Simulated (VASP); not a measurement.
# Sb2Pt (Geversite): formation energy of S on the Pt site, part 4 of 6

How easily does S on the Pt site form in Sb2Pt (Geversite)? The host is relaxed first, then a supercell is run with and without the defect. The start is a cell from a database of measured crystal structures.

VASP 6.6.1, plane waves and PAW; the level of theory is named at each step.

So far. Step 4 (Relaxing the atoms): The run ended after 6 ionic steps, 0.070 eV below its first step, once the forces on the free atoms met EDIFFG = -0.03. Step 4 (Relaxing the atoms): Energy at zero smearing: -76.67250 eV.

**5. Reference Pt**

This step: SCAN; plane waves and PAW (Pt) (VASP 6.6.1).

System of this step: Pt. The structure is cubic, space group Fm-3m (No. 225). Conventional cell: a = 3.920 Å, b = 3.920 Å, c = 3.920 Å, α = 90.00°, β = 90.00°, γ = 90.00°. Nearest to Pt lie 12 Pt at 2.77 Å.

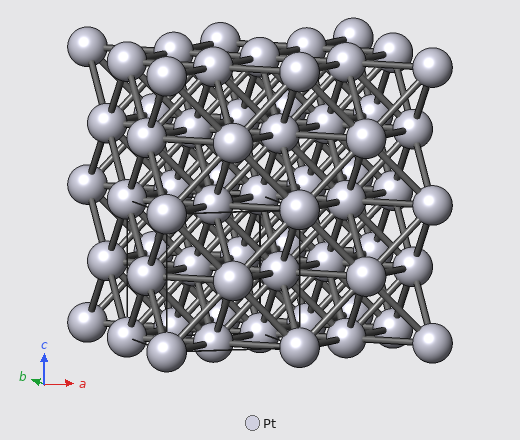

The cell of this step (platinum light grey). 2×2×2 conventional cells are drawn. Some periodic images of atoms are drawn too.

The reference for Pt is its crystal, relaxed at the cutoff of the large cell.

INCAR

```
SYSTEM = Pt
PREC = Normal
ENCUT = 300
EDIFF = 1E-05
NELM = 120
ISMEAR = 1
SIGMA = 0.1
LREAL = Auto
ALGO = Normal
METAGGA = SCAN
LASPH = .TRUE.
NBANDS = 11
LORBIT = 11
LWAVE = .FALSE.
LCHARG = .FALSE.
KPAR = 4
IBRION = 2
NSW = 25
ISIF = 3
EDIFFG = -0.02
POTIM = 0.4
```

POSCAR

```
Pt
1.0
    0.0000000000      1.9600000000      1.9600000000
    1.9600000000      0.0000000000      1.9600000000
    1.9600000000      1.9600000000      0.0000000000
Pt
1
Direct
    0.0000000000      0.0000000000      0.0000000000
```

KPOINTS

```
Automatic mesh
0
Gamma
12 12 12
0 0 0
```

PAW data sets: Pt (PBE family, release 64).

Run with:

```
mpirun -np 4 vasp_std
```

Output:

```text
[banner, memory and clock lines left out]
running    4 mpi-ranks, on    1 nodes
 distrk:  each k-point on    1 cores,    4 groups
 distr:  one band on    1 cores,    1 groups

 POSCAR found type information on POSCAR Pt
 POSCAR found :  1 types and       1 ions
 [... a notice as in an earlier step ...]

 [... a notice as in an earlier step ...]

 LDA part: xc-table for (None), standard interpolation
 POSCAR, INCAR and KPOINTS ok, starting setup
 FFT: planning ... GRIDC
 FFT: planning ... GRID_SOFT
 FFT: planning ... GRID
 WAVECAR not read
 entering main loop
       N       E                     dE             d eps       ncg     rms          rms(c)
DAV:   1    -0.471265044092E+02   -0.47127E+02   -0.39956E+03  1984   0.530E+02
DAV:   2    -0.735091945393E+02   -0.26383E+02   -0.25718E+02  1833   0.130E+02
DAV:   3    -0.737583932519E+02   -0.24920E+00   -0.24894E+00  1838   0.118E+01
DAV:   4    -0.737590253745E+02   -0.63212E-03   -0.63211E-03  1800   0.702E-01
DAV:   5    -0.737590287279E+02   -0.33535E-05   -0.33546E-05  1854   0.473E-02    0.121E+01
DAV:   6    -0.702160495537E+02    0.35430E+01   -0.70616E-01  1626   0.654E+00    0.685E+00
DAV:   7    -0.702492812881E+02   -0.33232E-01   -0.27711E-02  1833   0.147E+00    0.256E+00
DAV:   8    -0.702497475085E+02   -0.46622E-03   -0.14227E-02  1788   0.101E+00    0.164E-01
DAV:   9    -0.702496590190E+02    0.88490E-04   -0.29319E-03  1809   0.435E-01    0.488E-02
DAV:  10    -0.702497129841E+02   -0.53965E-04   -0.14915E-04  1814   0.109E-01    0.302E-02
DAV:  11    -0.702497297937E+02   -0.16810E-04   -0.21807E-05  1647   0.440E-02    0.161E-02
DAV:  12    -0.702497171885E+02    0.12605E-04   -0.22622E-05  1544   0.413E-02    0.575E-03
DAV:  13    -0.702497167294E+02    0.45917E-06   -0.27405E-06   867   0.124E-02
   1 F= -.70249717E+02 E0= -.70249073E+02  d E =-.702497E+02
 curvature:   0.00 expect dE= 0.000E+00 dE for cont linesearch  0.000E+00
 trial: gam= 0.00000 g(F)=  0.631E-60 g(S)=  0.339E-01 ort = 0.000E+00 (trialstep = 0.100E+01)
 search vector abs. value=  0.339E-01
 bond charge predicted
       N       E                     dE             d eps       ncg     rms          rms(c)
DAV:   1    -0.703081903845E+02   -0.58473E-01   -0.47227E+00  1629   0.205E+01    0.414E+00
DAV:   2    -0.702287659824E+02    0.79424E-01   -0.35069E-01  1668   0.375E+00    0.152E+00
DAV:   3    -0.702271667262E+02    0.15993E-02   -0.32793E-02  1692   0.141E+00    0.514E-01
DAV:   4    -0.702276874431E+02   -0.52072E-03   -0.32803E-03  1773   0.415E-01    0.125E-01
DAV:   5    -0.702278804072E+02   -0.19296E-03   -0.78270E-04  1819   0.253E-01    0.303E-02
DAV:   6    -0.702279197862E+02   -0.39379E-04   -0.20695E-04  1782   0.114E-01    0.321E-02
DAV:   7    -0.702279163260E+02    0.34602E-05   -0.10693E-04  1698   0.910E-02    0.550E-03
DAV:   8    -0.702279152736E+02    0.10524E-05   -0.13736E-05   843   0.293E-02
   2 F= -.70227915E+02 E0= -.70227225E+02  d E =0.218015E-01
[...]
3 F= -.70255279E+02 E0= -.70254594E+02  d E =-.556258E-02
[...]
4 F= -.70255202E+02 E0= -.70254526E+02  d E =-.548543E-02
[...]
5 F= -.70255252E+02 E0= -.70254582E+02  d E =-.553531E-02
[...]
6 F= -.70255294E+02 E0= -.70254623E+02  d E =-.415431E-04
[...]
7 F= -.70255326E+02 E0= -.70254651E+02  d E =-.740313E-04
 curvature:  -0.16 expect dE=-0.886E-05 dE for cont linesearch -0.886E-05
 ZBRENT: interpolating
 opt :   2.0618  next Energy=   -70.255332 (dE=-0.801E-04)
 bond charge predicted
       N       E                     dE             d eps       ncg     rms          rms(c)
DAV:   1    -0.702553294992E+02   -0.12493E-04   -0.33858E-04  1653   0.173E-01    0.348E-02
DAV:   2    -0.702553283785E+02    0.11207E-05   -0.35032E-05   813   0.367E-02
   8 F= -.70255328E+02 E0= -.70254650E+02  d E =-.763407E-04
 curvature:  -0.11 expect dE=-0.362E-05 dE for cont linesearch -0.362E-05
 trial: gam= 0.30636 g(F)=  0.205E-58 g(S)=  0.323E-04 ort =-0.165E-04 (trialstep = 0.403E+00)
 search vector abs. value=  0.230E-04
 reached required accuracy - stopping structural energy minimisation
```

It took 42 s on 4 MPI ranks of AMD EPYC 7R43, shared host; peak memory 0.27 GiB.

Parts of OUTCAR (step 5):

```text
   k-points           NKPTS =     72   k-points in BZ     NKDIM =     72   number of bands    NBANDS=     11

   ENCUT  =  300.0 eV  22.05 Ry    4.70 a.u.   3.91  3.91  3.91*2*pi/ulx,y,z

   NELECT =      10.0000    total number of electrons

 E-fermi :  11.4133

 k-point     1 :       0.0000    0.0000    0.0000
  band No.  band energies     occupation
    ...
      2       7.2518      2.00000
      3       7.2529      2.00000
      4       7.2530      2.00000
      5       9.5290      2.00000
      6       9.5295      2.00000
      7      26.5560      0.00000
      8      31.7938      0.00000
      9      31.7940      0.00000
     10      31.7941      0.00000
     11      37.9518      0.00000

  Total        0.0166965      0.0166965      0.0166965      0.0000000     -0.0000000     -0.0000000
  in kB        1.8144480      1.8144480      1.8144480      0.0000000     -0.0000000     -0.0000000
  external PRESSURE =       1.8144480 kB  Pullay stress =       0.0000000 kB

 POSITION                                       TOTAL-FORCE (eV/Angst)
 -----------------------------------------------------------------------------------
      0.00000      0.00000      0.00000         0.000000     -0.000000      0.000000
 -----------------------------------------------------------------------------------
    total drift:                                0.000000      0.000000     -0.000000

  FREE ENERGIE OF THE ION-ELECTRON SYSTEM (eV)
  ---------------------------------------------------
  free  energy   TOTEN  =       -70.2553283785 eV

  energy  without entropy=      -70.2532928647  energy(sigma->0) =      -70.25464987

[... 1 part as in an earlier step ...]

[... 15 further parts left out ...]
```

CONTCAR:

```
Pt
   1.00000000000000
    -0.0000000000000000    1.9461987938133649    1.9461987938133649
     1.9461987938133649    0.0000000000000000    1.9461987938133649
     1.9461987938133649    1.9461987938133649    0.0000000000000000
  Pt
     1
Direct
     0.0000000000000000    0.0000000000000000    0.0000000000000000
```

The run keeps the 48 symmetry operations of its start, so it cannot find a distortion of lower symmetry.

Step by step:

| step | energy less that of the first step (eV) | largest force (eV/Å) | pressure (GPa) | volume (Å³) |
| --- | --- | --- | --- | --- |
| 1 | 0.0000 | 0.0000 | -5.76 | 15.06 |
| 2 | 0.0218 | 0.0000 | 14.74 | 14.13 |
| 3 | -0.0056 | 0.0000 | 0.51 | 14.76 |
| 4 | -0.0055 | 0.0000 | -0.64 | 14.79 |
| 5 | -0.0055 | 0.0000 | -0.74 | 14.77 |
| 6 | -0.0056 | 0.0000 | -0.50 | 14.76 |
| 7 | -0.0056 | 0.0000 | 0.23 | 14.73 |
| 8 | -0.0056 | 0.0000 | 0.18 | 14.74 |

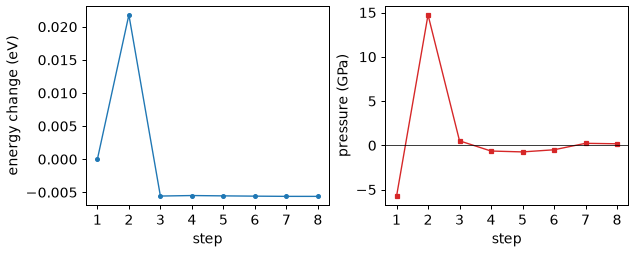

Energy and pressure along the relaxation.

```csv
"conventional cell, symmetrised",before,after,change
a (Å),3.920,3.892,-0.7 %
b (Å),3.920,3.892,-0.7 %
c (Å),3.920,3.892,-0.7 %
volume (Å³/atom),15.06,14.74,-2.1 %
```

Final coordinates:

```cif
data_structure
_symmetry_space_group_name_H-M 'P 1'
_symmetry_Int_Tables_number 1
_cell_length_a 2.7523
_cell_length_b 2.7523
_cell_length_c 2.7523
_cell_angle_alpha 60.000
_cell_angle_beta 60.000
_cell_angle_gamma 60.000
_cell_volume 14.74
loop_
_atom_site_label
_atom_site_type_symbol
_atom_site_fract_x
_atom_site_fract_y
_atom_site_fract_z
_atom_site_occupancy
Pt1 Pt 0.00000 0.00000 0.00000 1
```

This step gave:

```yaml
electronic_steps: 43
electrons: 10
free_energy_toten: -70.2553 eV
energy_at_zero_smearing: -70.2546 eV
fermi_energy: 11.41 eV
metallic: yes
```

The run ended after 8 ionic steps, 0.006 eV below its first step, once forces and stress met EDIFFG = -0.02.

Energy at zero smearing: -70.25465 eV.

**6. Reference Sb**

This step: SCAN; plane waves and PAW (Sb) (VASP 6.6.1).

System of this step: Sb. It takes space group R-3m (No. 166, trigonal). Conventional cell: a = 4.345 Å, b = 4.345 Å, c = 11.243 Å, α = 90.00°, β = 90.00°, γ = 120.00°. Sb has 3 Sb at 2.92 Å nearest.

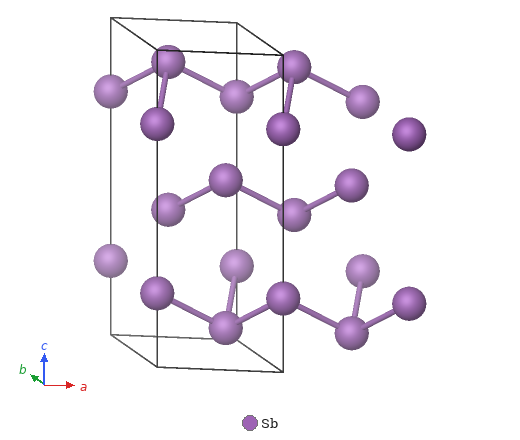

The cell of this step (antimony purple). Bonds to atoms that aren't drawn are left out. 2×1×1 conventional cells are drawn. Some periodic images of atoms are drawn too.

Sb is not exchanged here; its energy serves the host's formation enthalpy.

Edit INCAR of step 5 so:

```diff
@@ -1,2 +1,2 @@
-SYSTEM = Pt
+SYSTEM = Sb
 PREC = Normal
@@ -5,3 +5,3 @@
 NELM = 120
-ISMEAR = 1
+ISMEAR = 0
 SIGMA = 0.1
```

POSCAR

```
Sb
1.0
    3.9521431270     -2.1727090702      0.0000000000
    3.9521431270      2.1727090702      0.0000000000
    2.7576862078      0.0000000000      3.5686505544
Sb
2
Direct
    0.7670000000      0.7670000000      0.7670000000
    0.2330000000      0.2330000000      0.2330000000
```

KPOINTS

```
Automatic mesh
0
Gamma
8 8 8
0 0 0
```

Potentials, in the order of the species: Sb (PBE family, release 64).

Run with:

```
mpirun -np 4 vasp_std
```

Output:

```text
[banner, memory and clock lines left out]
running    4 mpi-ranks, on    1 nodes
 distrk:  each k-point on    1 cores,    4 groups
 distr:  one band on    1 cores,    1 groups

 POSCAR found type information on POSCAR Sb
 POSCAR found :  1 types and       2 ions
 [... a notice as in an earlier step ...]

 [... a notice as in an earlier step ...]

 LDA part: xc-table for (None), standard interpolation
 POSCAR, INCAR and KPOINTS ok, starting setup
 FFT: planning ... GRIDC
 FFT: planning ... GRID_SOFT
 FFT: planning ... GRID
 WAVECAR not read
 entering main loop
       N       E                     dE             d eps       ncg     rms          rms(c)
DAV:   1    -0.427184538828E+02   -0.42718E+02   -0.27739E+03  1430   0.474E+02
DAV:   2    -0.741737293227E+02   -0.31455E+02   -0.30343E+02  1935   0.968E+01
DAV:   3    -0.754731038669E+02   -0.12994E+01   -0.12927E+01  1709   0.217E+01
DAV:   4    -0.754831314604E+02   -0.10028E-01   -0.10027E-01  1586   0.237E+00
DAV:   5    -0.754832364989E+02   -0.10504E-03   -0.10504E-03  1655   0.248E-01    0.166E+00
DAV:   6    -0.745338818665E+02    0.94935E+00   -0.29711E-01  1457   0.473E+00    0.101E+00
DAV:   7    -0.745215845969E+02    0.12297E-01   -0.77657E-02  1496   0.251E+00    0.159E-01
DAV:   8    -0.745219567639E+02   -0.37217E-03   -0.27605E-03  1646   0.441E-01    0.612E-02
DAV:   9    -0.745221160170E+02   -0.15925E-03   -0.72346E-04  1514   0.209E-01    0.127E-02
DAV:  10    -0.745221183289E+02   -0.23119E-05   -0.58529E-05  1658   0.547E-02
   1 F= -.74522118E+02 E0= -.74521466E+02  d E =-.745221E+02
 curvature:   0.00 expect dE= 0.000E+00 dE for cont linesearch  0.000E+00
 trial: gam= 0.00000 g(F)=  0.560E-02 g(S)=  0.265E-03 ort = 0.000E+00 (trialstep = 0.100E+01)
 search vector abs. value=  0.586E-02
 bond charge predicted
       N       E                     dE             d eps       ncg     rms          rms(c)
DAV:   1    -0.745274777878E+02   -0.53618E-02   -0.79333E-02  1445   0.162E+00    0.714E-02
DAV:   2    -0.745267166581E+02    0.76113E-03   -0.37371E-03  1556   0.472E-01    0.296E-02
DAV:   3    -0.745266882367E+02    0.28421E-04   -0.27235E-04  1622   0.112E-01    0.120E-02
DAV:   4    -0.745266855971E+02    0.26397E-05   -0.14961E-05  1335   0.318E-02
   2 F= -.74526686E+02 E0= -.74525960E+02  d E =-.456727E-02
[... from here on, the cycles between the ionic steps are left out ...]
   3 F= -.74528588E+02 E0= -.74527811E+02  d E =-.646932E-02
   4 F= -.74528746E+02 E0= -.74527954E+02  d E =-.662786E-02
   5 F= -.74531207E+02 E0= -.74530382E+02  d E =-.246038E-02
   6 F= -.74530663E+02 E0= -.74529812E+02  d E =-.191677E-02
   7 F= -.74531298E+02 E0= -.74530466E+02  d E =-.255144E-02
   8 F= -.74532224E+02 E0= -.74531345E+02  d E =-.926079E-03
   9 F= -.74532231E+02 E0= -.74531344E+02  d E =-.932977E-03
  10 F= -.74532790E+02 E0= -.74531901E+02  d E =-.559374E-03
 trial-energy change:   -0.000559  1 .order   -0.000533   -0.002330    0.001263
 step:   0.8181(harm=  0.8181)  dis= 0.00262  next Energy=   -74.532986 (dE=-0.755E-03)
 bond charge predicted
       N       E                     dE             d eps       ncg     rms          rms(c)
DAV:   1    -0.745332747054E+02   -0.48113E-03   -0.71753E-03  1496   0.462E-01    0.483E-02
DAV:   2    -0.745330325647E+02    0.24214E-03   -0.76414E-04  1457   0.228E-01    0.349E-02
DAV:   3    -0.745329916922E+02    0.40872E-04   -0.12370E-04  1523   0.772E-02    0.373E-03
DAV:   4    -0.745329917485E+02   -0.56304E-07   -0.78670E-06   921   0.227E-02
  11 F= -.74532992E+02 E0= -.74532105E+02  d E =-.761146E-03
 curvature:  -0.49 expect dE=-0.760E-05 dE for cont linesearch -0.424E-05
 trial: gam=-0.06927 g(F)=  0.437E-06 g(S)=  0.152E-04 ort = 0.138E-03 (trialstep = 0.117E+01)
 search vector abs. value=  0.699E-05
 reached required accuracy - stopping structural energy minimisation
```

Wall time 1.9 min (4 MPI ranks); peak memory 0.41 GiB; 6.1 min of CPU time.

OUTCAR, selected parts (step 6):

```text
   k-points           NKPTS =     65   k-points in BZ     NKDIM =     65   number of bands    NBANDS=     11

   ENCUT  =  300.0 eV  22.05 Ry    4.70 a.u.   6.37  6.37  6.37*2*pi/ulx,y,z

   NELECT =      10.0000    total number of electrons

 E-fermi :   7.1451

 k-point     1 :       0.0000    0.0000    0.0000
  band No.  band energies     occupation
      1      -5.9831      2.00000
      2       2.2474      2.00000
      3       5.1763      2.00000
      4       5.3057      2.00000
      5       5.3057      2.00000
      6       9.6183      0.00000
      7      10.0653      0.00000
      8      10.0653      0.00000
      9      12.3497      0.00000
     10      12.3497      0.00000
    ...

  Total       -0.0012758      0.0196646      0.0173187     -0.0000000      0.0000000     -0.0070089
  in kB       -0.0340804      0.5253013      0.4626340     -0.0000000      0.0000000     -0.1872297
  external PRESSURE =       0.3179516 kB  Pullay stress =       0.0000000 kB

 POSITION                                       TOTAL-FORCE (eV/Angst)
 -----------------------------------------------------------------------------------
      7.96698      0.00000      2.66662         0.002257      0.000000      0.000755
      2.47742      0.00000      0.82921        -0.002257     -0.000000     -0.000755
 -----------------------------------------------------------------------------------
    total drift:                                0.000000     -0.000000      0.000000

  FREE ENERGIE OF THE ION-ELECTRON SYSTEM (eV)
  ---------------------------------------------------
  free  energy   TOTEN  =       -74.5329917485 eV

  energy  without entropy=      -74.5312175333  energy(sigma->0) =      -74.53210464

[... 1 part as in an earlier step ...]

[... 15 further parts left out ...]
```

The k-mesh is coarse for a metal. The run keeps the 12 symmetry operations of its start, so it cannot find a distortion of lower symmetry.

Relaxation path:

| step | energy less that of the first step (eV) | largest force (eV/Å) | pressure (GPa) | volume (Å³) |
| --- | --- | --- | --- | --- |
| 1 | 0.0000 | 0.2693 | 0.02 | 61.29 |
| 2 | -0.0046 | 0.1458 | -0.30 | 61.31 |
| 3 | -0.0065 | 0.0405 | -0.55 | 61.33 |
| 4 | -0.0066 | 0.0120 | -0.62 | 61.33 |
| 5 | -0.0091 | 0.0822 | 0.08 | 60.29 |
| 6 | -0.0085 | 0.0923 | 0.66 | 59.70 |
| 7 | -0.0092 | 0.0803 | 0.24 | 60.12 |
| 8 | -0.0101 | 0.0414 | 0.43 | 59.65 |
| 9 | -0.0101 | 0.0324 | 0.45 | 59.59 |
| 10 | -0.0107 | 0.0131 | -0.32 | 60.19 |
| 11 | -0.0109 | 0.0024 | 0.03 | 59.98 |

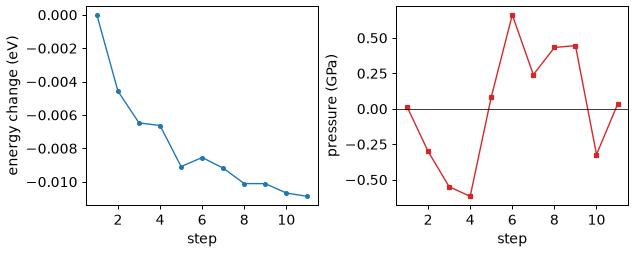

Energy and pressure along the relaxation.

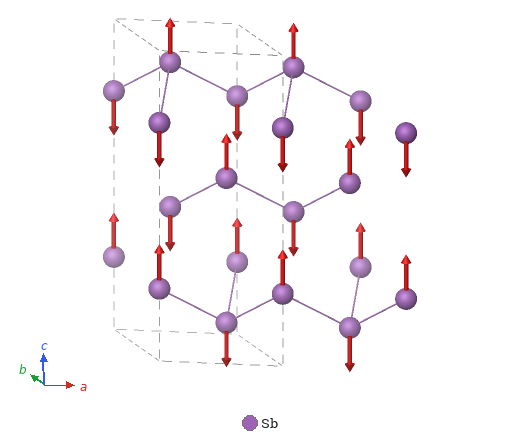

Displacements in the relaxation, exaggerated, measured against the changing cell; the longest in the cell stands for 0.05 Å. Bonds to atoms that aren't drawn are left out. 2×1×1 conventional cells are drawn. Some periodic images of atoms are drawn too.

| conventional cell, symmetrised | before | after | change |
| --- | --- | --- | --- |
| a (Å) | 4.345 | 4.343 | -0.0 % |
| b (Å) | 4.345 | 4.343 | -0.0 % |
| c (Å) | 11.243 | 11.014 | -2.0 % |
| volume (Å³/atom) | 30.64 | 29.99 | -2.1 % |

The atoms that moved most (Å, as changes of fractional coordinates times the final cell):

```
atom      dx     dy      dz  length
 Sb1  -0.044  0.000  -0.015   0.046
 Sb2   0.044  0.000   0.015   0.046
```

Final coordinates:

```xyz
2
Lattice="3.8794 -2.1716 -0.0237 3.8794 2.1716 -0.0237 2.6856 0.0000 3.5432" Properties=species:S:1:pos:R:3 pbc="T T T"
Sb    7.9670    0.0000    2.6666
Sb    2.4774    0.0000    0.8292
```

This step gave:

- electronic steps: 53
- free energy (TOTEN): -74.5330 eV
- energy at zero smearing: -74.5321 eV
- Fermi energy: 7.145 eV

The run ended after 11 ionic steps, 0.011 eV below its first step, once forces and stress met EDIFFG = -0.02.

Energy at zero smearing: -74.53210 eV.

[end of part 4 of 6]

[Lines on the potential files, build, host, timing and source positions are cut from VASP's logs without a mark.]

[Logs are printed without paths, hosts, clocks, repeated set-up lines and the standing remarks that a program may print on its own settings, such as how far it seeks lower states.]

[Hosts, paths, dates, database ids (printed as entryN), source tags and the programs' standing remarks are cut or masked in the printed files.]

[Runs that stopped without an error message from VASP are left out.]

[In band tables of VASP the shares of atoms and orbitals are scaled to a sum of 1 inside the atoms' spheres.]
